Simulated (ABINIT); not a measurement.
# GdPd3 (Pm-3m): zone-centre phonons, part 3 of 4

Aim: the zone-centre modes of GdPd3 (Pm-3m).

ABINIT 10.8.3; DFT PBE, scalar-relativistic, plane waves, PseudoDojo norm-conserving, 4f in core pseudopotentials.

So far. Step 4 (Self-consistent run for the response): The cell stands at -0.59 GPa: the relaxation ran with a smoothed and higher cutoff, and the difference is a stress of the finite basis. Step 5 (Zone-centre response): The acoustic modes at Γ come out as far as 4.8 cm⁻¹ from zero, where they should vanish, a small numerical error. The relaxed cell has a = 4.142 Å (conventional setting).

The database entry behind the starting cell differs from later determinations by our own check (about 0.3 % short), so it need not match the best structure at ambient conditions.

In doubt: a PseudoDojo file used here is known to give poor structures and forces, which bears on pressures, cells, forces and phonons.

## Step 6: Modes with the sum rule

anaddb reads the merged derivatives and imposes the acoustic sum rule.

File anaddb.abi:

```
ddb_filepath "gamma_DDB"
output_file "anaddb.abo"
outdata_prefix "anaddb"
asr 1
chneut 1
enunit 2
eivec 1
nph1l 1
qph1l 0.0 0.0 0.0 1.0
```

File mrgddb.in:

```
gamma_DDB
merged
2
dfpt_gammao_DDB
gso_DDB
```

Started as:

```sh
mrgddb < mrgddb.in > mrgddb.log
OMP_NUM_THREADS=1 anaddb anaddb.abi > anaddb.log
```

anaddb.abo, the main output file:

```text
-outvars_anaddb: echo values of input variables ----------------------

 Miscellaneous information :
      enunit         2
       eivec         1
         asr         1
 First list of wavevector (reduced coord.) :
       nph1l         1
       qph1l
                     0.00000000E+00  0.00000000E+00  0.00000000E+00    1.000E+00

================================================================================

 read the DDB information and perform some checks

  ==== Info on the Cryst% object ====
 Real(R)+Recip(G) space primitive vectors, cartesian coordinates (Bohr,Bohr^-1):
 R(1)=  7.8270255  0.0000000  0.0000000  G(1)=  0.1277625  0.0000000  0.0000000
 R(2)=  0.0000000  7.8270255  0.0000000  G(2)=  0.0000000  0.1277625  0.0000000
 R(3)=  0.0000000  0.0000000  7.8270255  G(3)=  0.0000000  0.0000000  0.1277625
 Unit cell volume ucvol=  4.7950180E+02 bohr^3
 Angles (23,13,12)=  9.00000000E+01  9.00000000E+01  9.00000000E+01 degrees
 Time-reversal symmetry is present
 Reduced atomic positions [iatom, xred, symbol]:
    1)    0.0000000  0.0000000  0.0000000  Gd
    2)    0.0000000  0.5000000  0.5000000  Pd
    3)    0.5000000  0.0000000  0.5000000  Pd
    4)    0.5000000  0.5000000  0.0000000  Pd

 DDB file with 3 blocks has been read.

================================================================================

 Treat the first list of vectors

  Phonon wavevector (reduced coordinates) :  0.00000  0.00000  0.00000
 Phonon energies in Hartree :
   0.000000E+00  0.000000E+00  0.000000E+00  4.725671E-04  4.725671E-04
   4.725671E-04  5.810486E-04  5.810486E-04  5.810486E-04  7.326632E-04
   7.326632E-04  7.326632E-04
 Phonon energies in meV     :
-  0.000000E+00  0.000000E+00  0.000000E+00  1.285920E+01  1.285920E+01
-  1.285920E+01  1.581114E+01  1.581114E+01  1.581114E+01  1.993678E+01
-  1.993678E+01  1.993678E+01
 Phonon frequencies in cm-1    :
-  0.000000E+00  0.000000E+00  0.000000E+00  1.037165E+02  1.037165E+02
-  1.037165E+02  1.275254E+02  1.275254E+02  1.275254E+02  1.608010E+02
-  1.608010E+02  1.608010E+02
 Phonon frequencies in Thz     :
-  0.000000E+00  0.000000E+00  0.000000E+00  3.109342E+00  3.109342E+00
-  3.109342E+00  3.823116E+00  3.823116E+00  3.823116E+00  4.820692E+00
-  4.820692E+00  4.820692E+00
 Phonon energies in Kelvin  :
-  0.000000E+00  0.000000E+00  0.000000E+00  1.492249E+02  1.492249E+02
-  1.492249E+02  1.834806E+02  1.834806E+02  1.834806E+02  2.313567E+02
-  2.313567E+02  2.313567E+02

 Eigendisplacements
 (will be given, for each mode : in cartesian coordinates
   for each atom the real part of the displacement vector,
   then the imaginary part of the displacement vector - absolute values smaller than 1.0d-7 are set to zero)
  Mode number    1   Energy    0.000000E+00
 Attention : low frequency mode.
   (Could be unstable or acoustic mode)
-  1  0.00000000E+00  0.00000000E+00  1.07296174E-03
-     0.00000000E+00  0.00000000E+00  0.00000000E+00
-  2  0.00000000E+00  0.00000000E+00  1.07296099E-03
-     0.00000000E+00  0.00000000E+00  0.00000000E+00
-  3  0.00000000E+00  0.00000000E+00  1.07296099E-03
-     0.00000000E+00  0.00000000E+00  0.00000000E+00
-  4  0.00000000E+00  0.00000000E+00  1.07295996E-03
-     0.00000000E+00  0.00000000E+00  0.00000000E+00
  Mode number    2   Energy    0.000000E+00
 Attention : low frequency mode.
   (Could be unstable or acoustic mode)
-  1  0.00000000E+00  1.07296174E-03  0.00000000E+00
-     0.00000000E+00  0.00000000E+00  0.00000000E+00
-  2  0.00000000E+00  1.07296099E-03  0.00000000E+00
-     0.00000000E+00  0.00000000E+00  0.00000000E+00
-  3  0.00000000E+00  1.07295996E-03  0.00000000E+00
-     0.00000000E+00  0.00000000E+00  0.00000000E+00
-  4  0.00000000E+00  1.07296099E-03  0.00000000E+00
-     0.00000000E+00  0.00000000E+00  0.00000000E+00
  Mode number    3   Energy    0.000000E+00
 Attention : low frequency mode.
   (Could be unstable or acoustic mode)
-  1  1.07296174E-03  0.00000000E+00  0.00000000E+00
-     0.00000000E+00  0.00000000E+00  0.00000000E+00
-  2  1.07295996E-03  0.00000000E+00  0.00000000E+00
-     0.00000000E+00  0.00000000E+00  0.00000000E+00
-  3  1.07296099E-03  0.00000000E+00  0.00000000E+00
-     0.00000000E+00  0.00000000E+00  0.00000000E+00
-  4  1.07296099E-03  0.00000000E+00  0.00000000E+00
-     0.00000000E+00  0.00000000E+00  0.00000000E+00
  Mode number    4   Energy    4.725671E-04
-  1  0.00000000E+00  0.00000000E+00 -1.22826588E-03
-     0.00000000E+00  0.00000000E+00  0.00000000E+00
-  2  0.00000000E+00  0.00000000E+00  5.30645026E-05
-     0.00000000E+00  0.00000000E+00  0.00000000E+00
-  3  0.00000000E+00  0.00000000E+00  5.30645026E-05
-     0.00000000E+00  0.00000000E+00  0.00000000E+00
-  4  0.00000000E+00  0.00000000E+00  1.70880351E-03
-     0.00000000E+00  0.00000000E+00  0.00000000E+00
  Mode number    5   Energy    4.725671E-04
-  1  0.00000000E+00 -1.22826588E-03  0.00000000E+00
-     0.00000000E+00  0.00000000E+00  0.00000000E+00
-  2  0.00000000E+00  5.30645026E-05  0.00000000E+00
-     0.00000000E+00  0.00000000E+00  0.00000000E+00
-  3  0.00000000E+00  1.70880351E-03  0.00000000E+00
-     0.00000000E+00  0.00000000E+00  0.00000000E+00
-  4  0.00000000E+00  5.30645026E-05  0.00000000E+00
-     0.00000000E+00  0.00000000E+00  0.00000000E+00
  Mode number    6   Energy    4.725671E-04
-  1  1.22826588E-03  0.00000000E+00  0.00000000E+00
-     0.00000000E+00  0.00000000E+00  0.00000000E+00
-  2 -1.70880351E-03  0.00000000E+00  0.00000000E+00
-     0.00000000E+00  0.00000000E+00  0.00000000E+00
-  3 -5.30645026E-05  0.00000000E+00  0.00000000E+00
-     0.00000000E+00  0.00000000E+00  0.00000000E+00
-  4 -5.30645026E-05  0.00000000E+00  0.00000000E+00
-     0.00000000E+00  0.00000000E+00  0.00000000E+00
  Mode number    7   Energy    5.810486E-04
-  1  0.00000000E+00  0.00000000E+00  0.00000000E+00
-     0.00000000E+00  0.00000000E+00  0.00000000E+00
-  2  0.00000000E+00  0.00000000E+00  1.60543721E-03
-     0.00000000E+00  0.00000000E+00  0.00000000E+00
-  3  0.00000000E+00  0.00000000E+00 -1.60543721E-03
-     0.00000000E+00  0.00000000E+00  0.00000000E+00
-  4  0.00000000E+00  0.00000000E+00  0.00000000E+00
-     0.00000000E+00  0.00000000E+00  0.00000000E+00
  Mode number    8   Energy    5.810486E-04
-  1  0.00000000E+00  0.00000000E+00  0.00000000E+00
-     0.00000000E+00  0.00000000E+00  0.00000000E+00
-  2  0.00000000E+00  1.60543721E-03  0.00000000E+00
-     0.00000000E+00  0.00000000E+00  0.00000000E+00
-  3  0.00000000E+00  0.00000000E+00  0.00000000E+00
-     0.00000000E+00  0.00000000E+00  0.00000000E+00
-  4  0.00000000E+00 -1.60543721E-03  0.00000000E+00
-     0.00000000E+00  0.00000000E+00  0.00000000E+00
  Mode number    9   Energy    5.810486E-04
-  1  0.00000000E+00  0.00000000E+00  0.00000000E+00
-     0.00000000E+00  0.00000000E+00  0.00000000E+00
-  2  0.00000000E+00  0.00000000E+00  0.00000000E+00
-     0.00000000E+00  0.00000000E+00  0.00000000E+00
-  3 -1.60543721E-03  0.00000000E+00  0.00000000E+00
-     0.00000000E+00  0.00000000E+00  0.00000000E+00
-  4  1.60543721E-03  0.00000000E+00  0.00000000E+00
-     0.00000000E+00  0.00000000E+00  0.00000000E+00
  Mode number   10   Energy    7.326632E-04
-  1  0.00000000E+00  0.00000000E+00 -9.10329890E-04
-     0.00000000E+00  0.00000000E+00  0.00000000E+00
-  2  0.00000000E+00  0.00000000E+00  1.19304966E-03
-     0.00000000E+00  0.00000000E+00  0.00000000E+00
-  3  0.00000000E+00  0.00000000E+00  1.19304966E-03
-     0.00000000E+00  0.00000000E+00  0.00000000E+00
-  4  0.00000000E+00  0.00000000E+00 -1.04096336E-03
-     0.00000000E+00  0.00000000E+00  0.00000000E+00
  Mode number   11   Energy    7.326632E-04
-  1  0.00000000E+00 -9.10329890E-04  0.00000000E+00
-     0.00000000E+00  0.00000000E+00  0.00000000E+00
-  2  0.00000000E+00  1.19304966E-03  0.00000000E+00
-     0.00000000E+00  0.00000000E+00  0.00000000E+00
-  3  0.00000000E+00 -1.04096336E-03  0.00000000E+00
-     0.00000000E+00  0.00000000E+00  0.00000000E+00
-  4  0.00000000E+00  1.19304966E-03  0.00000000E+00
-     0.00000000E+00  0.00000000E+00  0.00000000E+00
  Mode number   12   Energy    7.326632E-04
-  1  9.10329890E-04  0.00000000E+00  0.00000000E+00
-     0.00000000E+00  0.00000000E+00  0.00000000E+00
-  2  1.04096336E-03  0.00000000E+00  0.00000000E+00
-     0.00000000E+00  0.00000000E+00  0.00000000E+00
-  3 -1.19304966E-03  0.00000000E+00  0.00000000E+00
-     0.00000000E+00  0.00000000E+00  0.00000000E+00
-  4 -1.19304966E-03  0.00000000E+00  0.00000000E+00
-     0.00000000E+00  0.00000000E+00  0.00000000E+00

 Analysis of degeneracies and characters (maximum tolerance=1.00E-06 a.u.)
 For each vibration mode, or group of modes if degenerate,
 the characters are given for each symmetry operation (see the list in the log file).
 Symmetry characters of vibration mode #   1
       degenerate with vibration modes #   2 to    3
  3.0 -3.0 -1.0  1.0 -1.0  1.0 -1.0  1.0  1.0 -1.0 -1.0  1.0  1.0 -1.0 -1.0  1.0
 -0.0  0.0 -0.0  0.0  0.0 -0.0  0.0 -0.0  1.0 -1.0 -1.0  1.0 -1.0  1.0  1.0 -1.0
 -0.0  0.0  0.0 -0.0  0.0 -0.0 -0.0  0.0  1.0 -1.0  1.0 -1.0 -1.0  1.0 -1.0  1.0
 Symmetry characters of vibration mode #   4
       degenerate with vibration modes #   5 to    6
  3.0 -3.0 -1.0  1.0 -1.0  1.0 -1.0  1.0  1.0 -1.0 -1.0  1.0  1.0 -1.0 -1.0  1.0
 -0.0  0.0 -0.0  0.0  0.0 -0.0  0.0 -0.0  1.0 -1.0 -1.0  1.0 -1.0  1.0  1.0 -1.0
 -0.0  0.0  0.0 -0.0  0.0 -0.0 -0.0  0.0  1.0 -1.0  1.0 -1.0 -1.0  1.0 -1.0  1.0
 Symmetry characters of vibration mode #   7
       degenerate with vibration modes #   8 to    9
  3.0 -3.0 -1.0  1.0 -1.0  1.0 -1.0  1.0 -1.0  1.0  1.0 -1.0 -1.0  1.0  1.0 -1.0
  0.0 -0.0 -0.0  0.0 -0.0  0.0 -0.0  0.0 -1.0  1.0  1.0 -1.0  1.0 -1.0 -1.0  1.0
  0.0 -0.0 -0.0  0.0 -0.0  0.0 -0.0  0.0 -1.0  1.0 -1.0  1.0  1.0 -1.0  1.0 -1.0
 Symmetry characters of vibration mode #  10
       degenerate with vibration modes #  11 to   12
  3.0 -3.0 -1.0  1.0 -1.0  1.0 -1.0  1.0  1.0 -1.0 -1.0  1.0  1.0 -1.0 -1.0  1.0
  0.0 -0.0 -0.0  0.0 -0.0  0.0 -0.0  0.0  1.0 -1.0 -1.0  1.0 -1.0  1.0  1.0 -1.0
  0.0 -0.0 -0.0  0.0 -0.0  0.0 -0.0  0.0  1.0 -1.0  1.0 -1.0 -1.0  1.0 -1.0  1.0
-
```

Elapsed: 0.53 s, on 1 thread of Arm Neoverse V2, shared host.

This step gave:

```
highest optical zone-centre mode (no LO-TO term) : 160.8 cm⁻¹
lowest optical zone-centre mode                  : 103.7 cm⁻¹
```

No LO-TO term; unit eigenvectors of the mass-weighted matrix, from anaddb's displacements. The modes at Γ (shares of kinetic energy by element, %):

```tsv
mode	frequency (cm⁻¹)	symmetry	Gd %	Pd %
1	0.0	acoustic	33	67
2	0.0	acoustic	33	67
3	0.0	acoustic	33	67
4	103.7	T1u	43	57
5	103.7	T1u	43	57
6	103.7	T1u	43	57
7	127.5	T2u	0	100
8	127.5	T2u	0	100
9	127.5	T2u	0	100
10	160.8	T1u	24	76
11	160.8	T1u	24	76
12	160.8	T1u	24	76
```

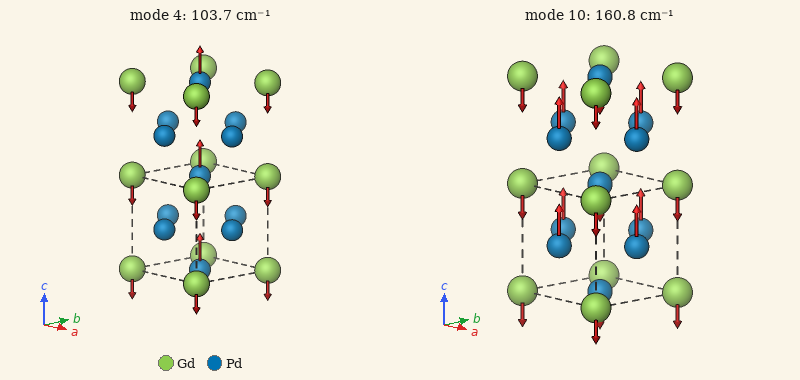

Displacement patterns of modes 4 and 10 at Γ; arrows are exaggerated. 1×1×2 cells are drawn. Some periodic images of atoms are drawn too.

The rule also moves an optical mode by 0.3 cm⁻¹.

[end of part 3 of 4]

[Host names and launcher messages were left out of these logs when they were recorded.]

[Logs are printed without paths, hosts, clocks, repeated set-up lines and the standing remarks that a program may print on its own settings, such as how far it seeks lower states.]

[Hosts, paths, dates, database ids (printed as entryN), source tags and the programs' standing remarks are cut or masked in the printed files.]
